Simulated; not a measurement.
Rh

The calculation's input:

```
crystal:
  lattice:
    - [2.8129084135, 0.0, 0.0]
    - [-1.4064542067, 2.4360501446, 0.0]
    - [0.0, 0.0, 4.362061665]
  atoms:
    - { symbol: Rh, position: [0.6666666667, 0.3333333333, 0.75] }
    - { symbol: Rh, position: [0.3333333333, 0.6666666667, 0.25] }
basis:
  ecutwfc: 420
kpoints:
  mp_grid: { grid: [18, 18, 12] }
hamiltonian:
  xc: pbesol
scf:
  occupations: { method: gaussian, width: 0.15 }
output:
  forces: true
  stress: true
  eigenvalues: true
  write_density: true
  write_potential: true
  elf: true
  volumetric_format: npy
```

Command:

```sh
dft run input.yaml --threads 1 --pin off --max-ram 2560MiB --backend cpu --events-out ev --progress --plain --runs-dir out
```

Below, planes, directions and counts refer to the conventional cell (a = 2.81 Å, b = 2.81 Å, c = 4.36 Å, α = 90.00°, β = 90.00°, γ = 120.00°).

Space group P6₃/mmc; a structure from a database of computed crystals, not necessarily the ambient phase; changed on purpose from its base cell (strain +0.030 along x and y, -0.015 along z, atoms carried along); computed pressure about −22 GPa in this cell; computed without spin polarisation.

Theory: DFT PBEsol, scalar-relativistic, plane waves, PAW.

Q: Predict the valence pseudo-density and electron localisation function between the atoms.

A: Rh–Rh (2.81 Å): the density is about 0.3 e/Å³ at the midpoint; the ELF is about 0.25 at the midpoint; no shared electron pair shows on this line.

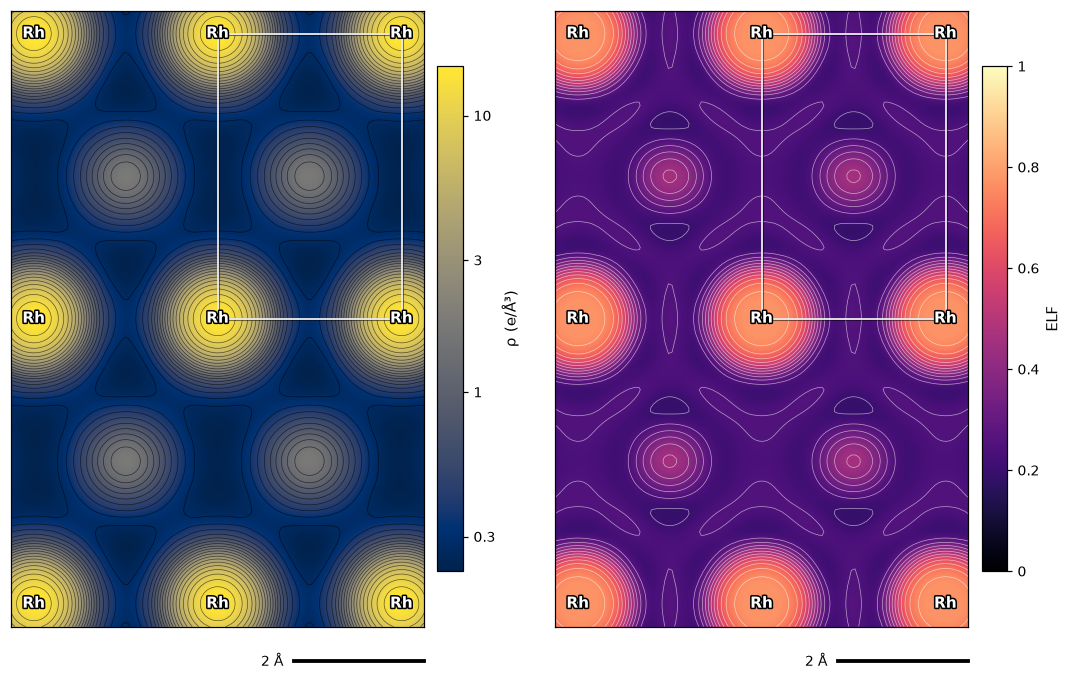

Computed valence pseudo-density and electron localisation function on the (100) plane of the conventional cell, in this order. Atoms just off the plane (Rh, 0.8 Å away) can leave unmarked features too.

The density is the valence pseudo-density of a PAW calculation; it isn't the true density close to the nuclei.

Run time: the PBEsol single point behind this (2 atoms in its input) needed 9.7 s of wall time on one thread of Arm Neoverse V1, with a peak memory of 0.39 GiB. The host was shared, so the time is rough. The program was a development build.
